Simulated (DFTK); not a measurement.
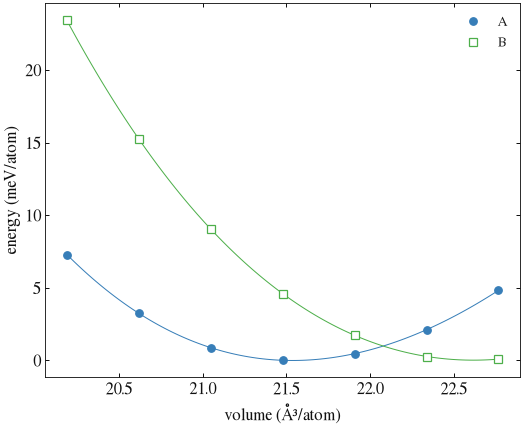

The figure compares two calculations of the energy against volume, each curve from its own zero. The first is for NaCl, space group Pm-3m (No. 221).

The cell holds 2 atoms.

Computed with DFTK 0.8.2: plane-wave DFT, no spin polarisation; energies at scaled volumes of the given cell, shape and fractions fixed, counted from the fit's minimum, third-order Birch-Murnaghan fit. Level: AM05.

- k mesh: 6×6×6
- occupations: Fermi–Dirac
- smearing width: 0.05 eV
- potentials: spms pbe 1.0
- wave cutoff: 816.3 eV

In the second, the level changes from AM05 to BLYP.

Which of A and B is the second calculation, and what did the change do?

Answer. B. The equilibrium volume rises from 21.54 to 22.62 Å³/atom (+5.0 %) and the bulk modulus falls from 24.5 to 23.2 GPa (−5.3 %).

V0 and the bulk modulus come from third-order Birch–Murnaghan fits.

Wall time of the runs with 2 atoms in the input: BLYP equation of state, 3.2 min; AM05 equation of state, 3.2 min. They ran on one thread of Intel Xeon 6975P-C (Granite Rapids). Launch command: `julia --threads=1 run.jl`. This isn't a like-for-like benchmark. The hosts were shared with other jobs.
